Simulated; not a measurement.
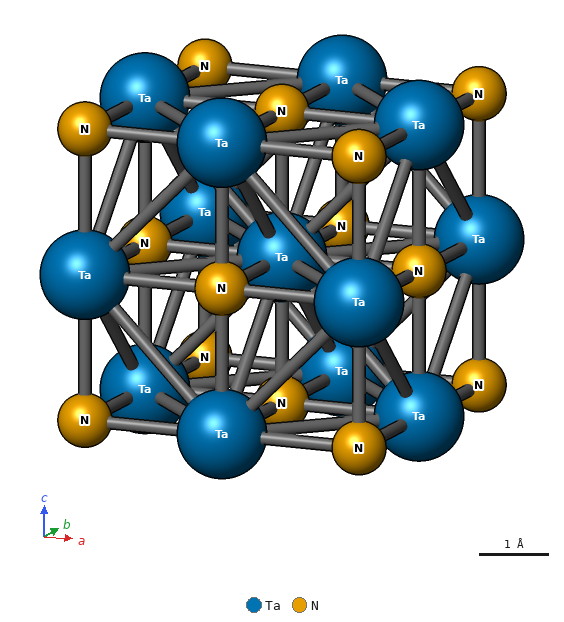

Figure 1. The structure (ball-and-stick view of the cell 4 times as large as that of the calculation, set on its symmetry axes, seen slightly off an axis). An atom can appear more than once, as a periodic image.

# Run report: TaN, single-point calculation

TaN (2 atoms in the cell), computed with DFT, LDA, plane waves, PAW, spin-orbit coupling.

The structure derives from an entry of the Crystallography Open Database.

## Input file
```yaml
crystal:
  lattice:
    - [0.0, 2.1790013101, 2.1790013101]
    - [2.1790013101, 0.0, 2.1790013101]
    - [2.1790013101, 2.1790013101, 0.0]
  atoms:
    - { symbol: Ta, position: [0.5, 0.5, 0.5] }
    - { symbol: "N", position: [0.0, 0.0, 0.0] }
  symmetry: { detect: false }
basis:
  ecutwfc: 420
  ecutrho_ratio: 4
kpoints:
  mp_grid: { grid: [10, 10, 10], shift: [0.5, 0.5, 0.5] }
hamiltonian:
  xc: lda
scf:
  occupations: { method: gaussian, width: 0.05 }
output:
  forces: true
  stress: true
  write_density: true
  write_potential: true
  elf: true
  volumetric_format: npy
magnetization:
  noncollinear: true
  spin_orbit: true
```

Command:
```bash
dft run input.yaml --threads 4 --pin off --max-ram 9216MiB --backend cpu --events-out ev --progress --plain --runs-dir out
```

## What the program printed
```
Engine: dft, aarch64-unknown-linux-gnu
Pseudopotentials: kind: paw_fr
Pseudopotential: Ta, paw_fr, valence charge 13, recommended cutoff 420 eV (normal), Ta.paw#standard-fr
Pseudopotential: N, paw_fr, valence charge 5, recommended cutoff 420 eV (normal), N.paw#standard-fr
Functional definition: SPW92
  exchange = slater_x
  correlation = pw_c
non-collinear run that drives no moment, with spin-orbit: no starting moment large enough to seed its density (crystal.atoms[].spin), no starting occupations that ask for one, no magnetisation constraint and no magnetic field, so the semilocal B_xc is pinned to zero
Crystal: 2 atoms, lattice volume = 20.692 Å³
Basis set: ecut = 420 eV, 411 PW (Γ)
Bands: 26, of which v1, the nominal top of the filled ones, is band 18 counted from 1 (17 counted from 0)
Symmetry: 1 space group operations
k-points: 1000
Projection manifold: j_resolved (fully-relativistic pseudo-atomic orbitals)
Non-local potential: Ta, projectors of the file, l = 0: 3, l = 1: 4, l = 2: 4, l = 3: 2
Non-local potential: N, projectors of the file, l = 0: 2, l = 1: 4, l = 2: 2
PAW form: soft (Blöchl's): semilocal exchange-correlation on the pseudo side does not see the compensation charge
PAW frozen core: Ta, regenerated for the run's functional, and the local potential with it (the file was generated under x = pbe(κ = 0.804, μ = 0.2195149727645171), c = pbe(β = 0.06672455060314922))
PAW frozen core: N, regenerated for the run's functional, and the local potential with it (the file was generated under x = pbe(κ = 0.804, μ = 0.2195149727645171), c = pbe(β = 0.06672455060314922))
PAW one-centre angular grid: Ta, 590 points (default); XC on 64 Gauss nodes
PAW one-centre angular grid: N, 110 points (default); XC on 64 Gauss nodes
Initial density: superposition of atomic densities (chi_scale 0.1, normalization cell, long waves kept (reshape's long-wave potential 0.00 eV rms))
Initial wavefunctions: pseudopotential atomic-orbital guess
Functional: x = slater, c = lda
SCF iter   1: F=—  HF=-10080.441342 eV  |F-HF|=—  |Δ(HF+E_count)|=         —  Δρ=4.94e-2  dr2=5.02e-1  dr2_m=6.37e-9 (ungated)  ethr=3.10e-3  |M|=4.53e-7 ∫|m|=1.31e-4 μB  |m|>n=0.0e0 m-floor=0.0e0 τ_xc=0.0e0  β_m=0.30  ⟨swp⟩=5.9  Hψ=127179  notcnv=0  defer=24
preconditioner: auto → none  [metal: Δε(μ)=0.084 eV  Ē_g=11.607 eV  σ=0.050 eV  W_gap=0.49  n_scr=8 (ndim 8)  ℏωp=25.8 eV  f_vac=0.000  D(μ)=0.93/eV (n_scr^D=8)  sad-step TF]
SCF iter   2: F=—  HF=-10080.369900 eV  |F-HF|=—  |Δ(HF+E_count)|=   7.14e-2  Δρ=3.15e-2  dr2=1.52e-1  dr2_m=5.26e-10 (ungated)  ethr=2.79e-3  |M|=1.79e-7 ∫|m|=6.62e-6 μB  |m|>n=0.0e0 m-floor=0.0e0 τ_xc=0.0e0  β_m=0.51  ⟨swp⟩=1.3  Hψ=34568  notcnv=0  defer=2030
SCF iter   3: F=—  HF=-10080.357150 eV  |F-HF|=—  |Δ(HF+E_count)|=   1.28e-2  Δρ=9.33e-3  dr2=1.30e-2  dr2_m=4.66e-10 (ungated)  ethr=8.42e-4  |M|=2.12e-7 ∫|m|=2.62e-6 μB  |m|>n=0.0e0 m-floor=0.0e0 τ_xc=0.0e0  β_m=0.56  ⟨swp⟩=2.1  Hψ=35088  notcnv=0  defer=2640
SCF iter   4: F=—  HF=-10080.355619 eV  |F-HF|=—  |Δ(HF+E_count)|=   1.53e-3  Δρ=1.20e-3  dr2=1.49e-4  dr2_m=2.53e-10 (ungated)  ethr=7.23e-5  |M|=4.75e-7 ∫|m|=1.14e-6 μB  |m|>n=0.0e0 m-floor=0.0e0 τ_xc=0.0e0  β_m=0.69  ⟨swp⟩=2.0  Hψ=32906  notcnv=0  defer=2640
SCF iter   5: F=—  HF=-10080.355627 eV  |F-HF|=—  |Δ(HF+E_count)|=   8.13e-6  Δρ=1.09e-4  dr2=2.09e-6  dr2_m=8.29e-13 (ungated)  ethr=8.27e-7  |M|=2.10e-7 ∫|m|=2.93e-7 μB  |m|>n=0.0e0 m-floor=0.0e0 τ_xc=0.0e0  β_m=0.70  ⟨swp⟩=2.0  Hψ=34126  notcnv=0  defer=2628
SCF iter   6: F=—  HF=-10080.355627 eV  |F-HF|=—  |Δ(HF+E_count)|=   7.71e-8  Δρ=2.04e-5  dr2=2.19e-8  dr2_m=8.24e-14 (ungated)  ethr=5.56e-10  |M|=9.78e-13 ∫|m|=2.21e-12 μB  |m|>n=0.0e0 m-floor=0.0e0 τ_xc=0.0e0  β_m=0.76  ⟨swp⟩=13.8  Hψ=189249  notcnv=0
SCF iter   7: F=-10080.355627 eV  HF=-10080.355627 eV  |F-HF|=1.53e-10  |Δ(HF+E_count)|=   6.33e-9  Δρ=2.98e-6  dr2=4.49e-10  dr2_m=3.21e-15 (ungated)  ethr=1.22e-10  |M|=9.15e-14 ∫|m|=1.73e-12 μB  |m|>n=0.0e0 m-floor=0.0e0 τ_xc=0.0e0  ⟨swp⟩=5.5  Hψ=125228  notcnv=0
SCF 1 converged in 7 iterations: F = -10080.355627 eV  dr2 = 4.49e-10
  greatest PAW one-centre occupation: 1.000 electrons in one spin orbital (limit 2), on the Ta atom at site 0 (counted from 0), in its partial waves of l = 0
```

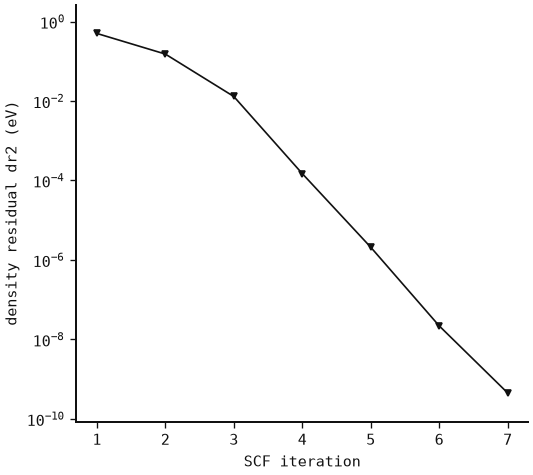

Figure 2. Convergence of the self-consistent field: density residual dr2 against the SCF iteration. The residual falls at every step.

```
SCF converged after 7 iterations
Magnetization: |M| = 0.0000 μB,  M = (-0.0000, -0.0000, +0.0000) μB
Absolute magnetization: 0.0000 μB (∫|m|, with the PAW one-centre terms)
  site 0: m = (-0.0000, -0.0000, -0.0000) μB, |m| = 0.0000 μB  (R = 0.90 Å)
  site 1: m = (-0.0000, -0.0000, +0.0000) μB, |m| = 0.0000 μB  (R = 0.90 Å)
Free energy (F): -10080.355627 eV
Harris-Foulkes:  -10080.355627 eV  (|F-HF|=1.53e-10)
Internal energy: -10080.354479 eV  (E = F + TS)
E sigma→0 (E₀):  -10080.355053 eV
Entropy (-TS):   -0.001149 eV (-0.574 meV/atom)
Fermi energy:    21.921520 eV
--- Per-component energies (eV) ---
  E_band       = -42.068342
  E_kinetic    = 502.641910
  E_local      = -571.525890  (includes V_loc(G=0)·N_el)
  E_nonlocal   = 64.100383
  E_hartree    = 192.069563
  E_xc         = -278.188818
  E_vxc        = -282.694051  (∫ρ·V_xc dr)
  E_paw        = -8286.281416  (= ΣΔE_a)
  E_vpaw       = -138.730114  (= ΣTr[D̂ρ^β])
  E_aug_tail   = 0.000235  (compensation charges beyond the density's cutoff)
  E_ewald      = -1703.519523
  E_core_change = 0.349078  (= ΣΔE_core)
  E_smearing   = -0.001149  (= −TS)
  E_closure    = 0.000000  (closes the sum)
  Σ components = -10080.355627   (vs F -10080.355627, Δ=0.00e0)
--- Forces (eV/Å), atoms counted from 1 ---
  atom   1  Ta     0.00000001    -0.00000000    -0.00000000
  atom   2  N     -0.00000001     0.00000000     0.00000000
  max |Σ_I F_I| component: 2.36e-9 eV/Å
--- Stress (GPa, compression-positive) ---
       -2.676164       1.352101       1.352104
        1.352101      -2.676164       1.352100
        1.352104       1.352100      -2.676166
  P = ⅓ Tr σ = -2.6762 GPa (-26.762 kbar)
--- Band table (eV; the first three rows and the last of 1000) ---
  k-point 0: bands = ["-47.2593", "-47.2593", "-20.0503", "-20.0503", "-11.1695", "-11.1695", "-11.1536", "-11.1536", "3.1905", "3.1905", "17.6846", "17.6846", "17.8674", "17.8674", "17.9082", "17.9082", "19.7641", "19.7641", "19.7700", "19.7700", "20.1294", "20.1294", "22.3074", "22.3074", "22.3091", "22.3091"]
  k-point 1: bands = ["-47.2512", "-47.2512", "-20.0778", "-20.0778", "-11.2817", "-11.2817", "-11.1702", "-11.1702", "3.5247", "3.5247", "16.4517", "16.4517", "16.8555", "16.8555", "17.2484", "17.2484", "20.0318", "20.0318", "20.3010", "20.3010", "20.7684", "20.7684", "22.8235", "22.8235", "23.8268", "23.8268"]
  k-point 2: bands = ["-47.2338", "-47.2338", "-20.1369", "-20.1369", "-11.5133", "-11.5133", "-11.2009", "-11.2009", "4.2671", "4.2671", "14.7056", "14.7056", "15.6856", "15.6856", "16.0924", "16.0924", "20.7319", "20.7319", "20.9688", "20.9688", "21.7717", "21.7717", "24.5444", "24.5444", "25.8960", "25.8960"]
  k-point 999: bands = ["-47.2593", "-47.2593", "-20.0503", "-20.0503", "-11.1695", "-11.1695", "-11.1536", "-11.1536", "3.1905", "3.1905", "17.6846", "17.6846", "17.8674", "17.8674", "17.9082", "17.9082", "19.7641", "19.7641", "19.7700", "19.7700", "20.1294", "20.1294", "22.3074", "22.3074", "22.3091", "22.3091"]
```

## File rho_z.tsv
```
# z_ang	rho[e/angstrom^3]	m_x[e/angstrom^3]	m_y[e/angstrom^3]	m_z[e/angstrom^3]	m_norm[e/angstrom^3]
# format = dft-planar-average/11
# lattice	0.000000000	2.179001310	2.179001310
# lattice	2.179001310	0.000000000	2.179001310
# lattice	2.179001310	2.179001310	0.000000000
# sites	2
# site	73	2.179001310	2.179001310	2.179001310
# site	7	0.000000000	0.000000000	0.000000000
0.000000	7.755863e-1	-2.120731e-10	-3.508893e-10	1.003327e-9	3.271066e-9
0.128399	7.661694e-1	-4.412998e-10	-8.908361e-11	1.308189e-9	3.497452e-9
0.256798	7.383823e-1	-4.404822e-10	7.579993e-11	1.630362e-9	3.630733e-9
0.385197	7.004958e-1	-2.650916e-10	1.508348e-10	1.978496e-9	3.772365e-9
0.513596	6.746015e-1	1.431394e-11	2.331462e-10	2.360736e-9	4.077219e-9
0.641994	6.859474e-1	3.731139e-10	4.043365e-10	2.760698e-9	4.636358e-9
0.770393	7.458719e-1	7.683311e-10	6.927890e-10	3.168518e-9	5.516215e-9
0.898792	8.447615e-1	1.052156e-9	1.112952e-9	3.614410e-9	6.644944e-9
1.027191	9.578086e-1	1.004828e-9	1.636488e-9	4.115519e-9	7.668462e-9
1.155590	1.057808e0	5.305993e-10	2.072448e-9	4.577825e-9	8.171629e-9
1.283989	1.127438e0	-1.774646e-10	2.058900e-9	4.776699e-9	7.865865e-9
1.412388	1.164227e0	-7.678186e-10	1.322625e-9	4.480744e-9	6.992936e-9
1.540787	1.175026e0	-1.073042e-9	9.071137e-12	3.640459e-9	6.254217e-9
1.669185	1.164227e0	-1.238257e-9	-1.323016e-9	2.467799e-9	6.350811e-9
1.797584	1.127438e0	-1.457138e-9	-2.120737e-9	1.320884e-9	6.860317e-9
1.925983	1.057808e0	-1.683528e-9	-2.244580e-9	4.877311e-10	6.995420e-9
2.054382	9.578086e-1	-1.696979e-9	-1.954942e-9	4.483545e-11	6.506948e-9
2.182781	8.447615e-1	-1.384465e-9	-1.581369e-9	-1.067870e-10	5.634713e-9
2.311180	7.458719e-1	-8.560910e-10	-1.282861e-9	-1.018947e-10	4.711330e-9
2.439579	6.859474e-1	-3.047672e-10	-1.073636e-9	-2.318815e-11	3.938212e-9
2.567978	6.746015e-1	1.456509e-10	-9.397731e-10	9.947081e-11	3.440237e-9
2.696377	7.004958e-1	4.177988e-10	-8.619408e-10	2.643320e-10	3.212126e-9
2.824775	7.383823e-1	4.226212e-10	-7.786863e-10	4.737509e-10	3.138103e-9
2.953174	7.661694e-1	1.540351e-10	-6.112654e-10	7.224171e-10	3.142568e-9
```

## File v_z.tsv
```
# z_ang	v_es[eV]	v_tot[eV]	b_x[eV]	b_y[eV]	b_z[eV]
# format = dft-planar-average/11
# xc	lda
# density_cutoff_ev	1680
# datasets	Ta=:simpson_from_first_knot:soft:shift=-2159430	N=:simpson_from_first_knot:soft:shift=-529804
# lattice	0.000000000	2.179001310	2.179001310
# lattice	2.179001310	0.000000000	2.179001310
# lattice	2.179001310	2.179001310	0.000000000
# sites	2
# site	73	2.179001310	2.179001310	2.179001310
# site	7	0.000000000	0.000000000	0.000000000
0.000000	1.075583e1	-2.455197e0	0.000000e0	0.000000e0	0.000000e0
0.128399	1.088701e1	-2.323278e0	0.000000e0	0.000000e0	0.000000e0
0.256798	1.117877e1	-2.035992e0	0.000000e0	0.000000e0	0.000000e0
0.385197	1.143936e1	-1.803157e0	0.000000e0	0.000000e0	0.000000e0
0.513596	1.149043e1	-1.828056e0	0.000000e0	0.000000e0	0.000000e0
0.641994	1.115767e1	-2.309752e0	0.000000e0	0.000000e0	0.000000e0
0.770393	1.026869e1	-3.433208e0	0.000000e0	0.000000e0	0.000000e0
0.898792	8.730081e0	-5.279720e0	0.000000e0	0.000000e0	0.000000e0
1.027191	6.709444e0	-7.642252e0	0.000000e0	0.000000e0	0.000000e0
1.155590	4.663234e0	-1.000987e1	0.000000e0	0.000000e0	0.000000e0
1.283989	2.966080e0	-1.195917e1	0.000000e0	0.000000e0	0.000000e0
1.412388	1.838056e0	-1.324258e1	0.000000e0	0.000000e0	0.000000e0
1.540787	1.444739e0	-1.368758e1	0.000000e0	0.000000e0	0.000000e0
1.669185	1.838056e0	-1.324258e1	0.000000e0	0.000000e0	0.000000e0
1.797584	2.966080e0	-1.195917e1	0.000000e0	0.000000e0	0.000000e0
1.925983	4.663234e0	-1.000987e1	0.000000e0	0.000000e0	0.000000e0
2.054382	6.709444e0	-7.642252e0	0.000000e0	0.000000e0	0.000000e0
2.182781	8.730081e0	-5.279720e0	0.000000e0	0.000000e0	0.000000e0
2.311180	1.026869e1	-3.433208e0	0.000000e0	0.000000e0	0.000000e0
2.439579	1.115767e1	-2.309752e0	0.000000e0	0.000000e0	0.000000e0
2.567978	1.149043e1	-1.828056e0	0.000000e0	0.000000e0	0.000000e0
2.696377	1.143936e1	-1.803157e0	0.000000e0	0.000000e0	0.000000e0
2.824775	1.117877e1	-2.035992e0	0.000000e0	0.000000e0	0.000000e0
2.953174	1.088701e1	-2.323278e0	0.000000e0	0.000000e0	0.000000e0
```

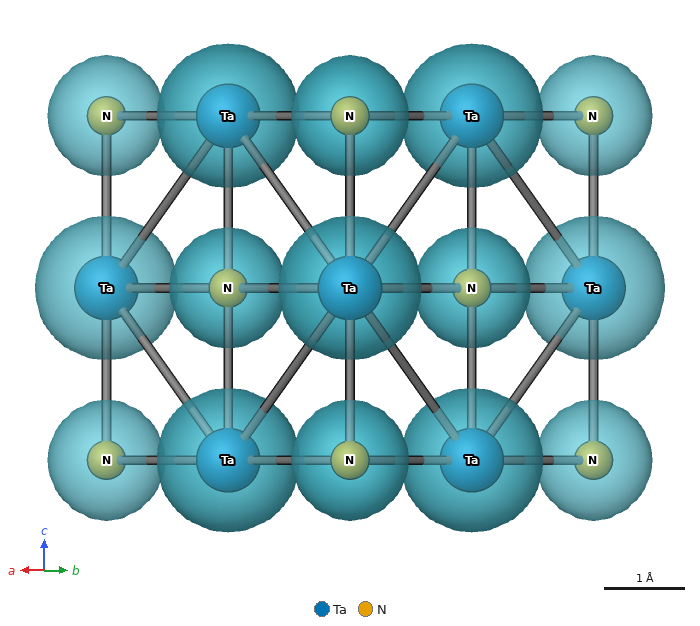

Figure 3. Isosurface of the valence electron density at 1 e/Å³ (cyan), seen along [110]. Sticks mark near contacts. The outline is the cell set on symmetry axes. At this value the density breaks into separate islands; it holds about 65 % of the electrons treated as valence (semicore included). It is pinched off along the Ta–N (2.18 Å) and Ta–Ta (3.08 Å) contacts. On the grid the lowest density along these lines, outside the cores, is 0.57 e/Å³ (Ta–N, 2.18 Å) and 0.24 e/Å³ (Ta–Ta, 3.08 Å). The fields are those of the smooth PAW valence density.

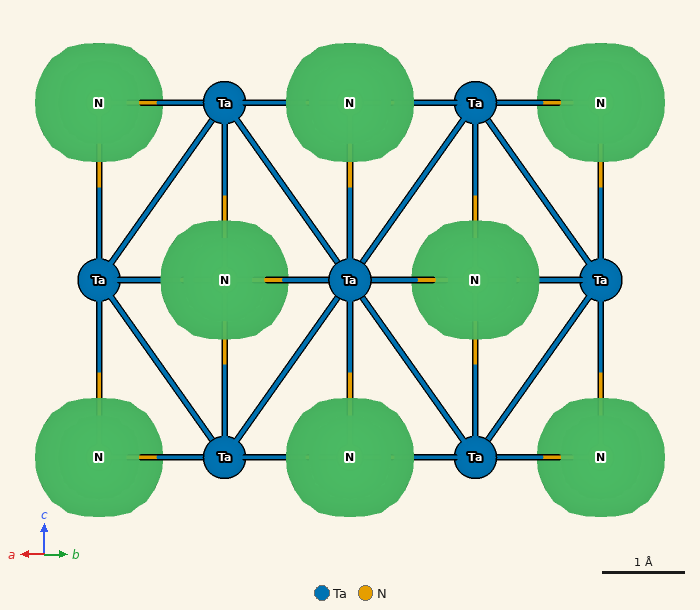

Figure 4. Isosurface of the electron localisation function at 0.75 (green), seen along [110]. Core shells and regions of very low density are left out. Sticks mark near contacts. The outline is the cell set on symmetry axes. Along the contacts the grid gives the following. Ta–N (2.18 Å): the ELF is about 0.15 at the midpoint (no shared pair; the contact is polar). Ta–Ta (3.08 Å): the ELF is about 0.20 at the midpoint (no localised pair between them).

## Key numbers

| quantity | value |
| --- | --- |
| outcome | converged |
| space group (tolerance 0.01 Å) | Fm-3m (225) |
| electrons treated | 18 |
| free energy | −10080.3556 eV |
| Fermi energy | 21.922 eV |
| net moment of the cell | 0.00 μB |
| integrated absolute moment | 0.00 μB |
| pressure | −2.68 GPa |
| largest force (length of the vector) | under 0.001 eV/Å |
| hardware | 4 threads of Arm Neoverse V2, 128 GiB of memory available, shared host |
| wall time | 49 s (CPU time 3.2 min) |
| peak memory | 1.2 GiB |

## Remarks

Settings chosen away from the usual ones: kpoints.mp_grid.shift = [0.5, 0.5, 0.5], crystal.symmetry = {"detect": false}.
